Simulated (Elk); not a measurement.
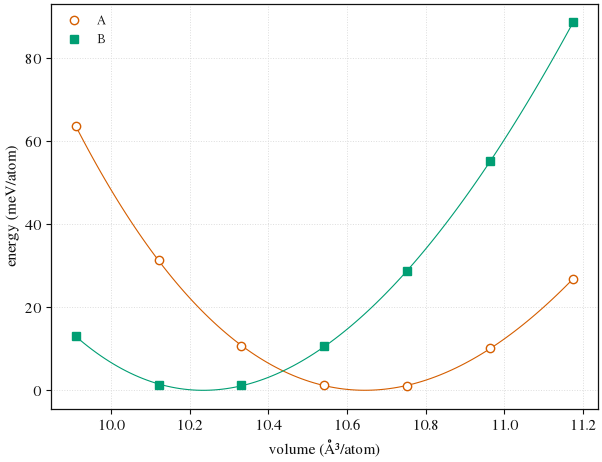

The figure compares two calculations of the energy against volume, each curve from its own zero. The first is for WC, space group Fm-3m (No. 225).

The cell holds 2 atoms.

Method: all-electron LAPW DFT, no spin polarisation; energies at scaled volumes of the given cell, shape and fractions fixed, counted from the fit's minimum, third-order Birch-Murnaghan fit (Elk 11.2.3 (patched build)). Level: RPBE with D4.

k mesh 7×7×7; occupations Fermi–Dirac; smearing width 0.05 eV; potentials APW+lo; program settings rgkmax 8.

In the second, the level changes from RPBE with D4 to RPBE.

### Which of A and B is the second calculation, and what did the change do?

A. The equilibrium volume rises from 10.23 to 10.64 Å³/atom (+4.0 %) and the bulk modulus falls from 384 to 355 GPa (−7.6 %).

For both, limits of the calculation: basis light for moduli.

V0 and the bulk modulus come from third-order Birch–Murnaghan fits.

Cost: the RPBE+D4 equation of state behind this (2 atoms in its input) took 1.7 min on 4 threads of Arm Neoverse N1. The host was shared with other jobs, which can slow a run.
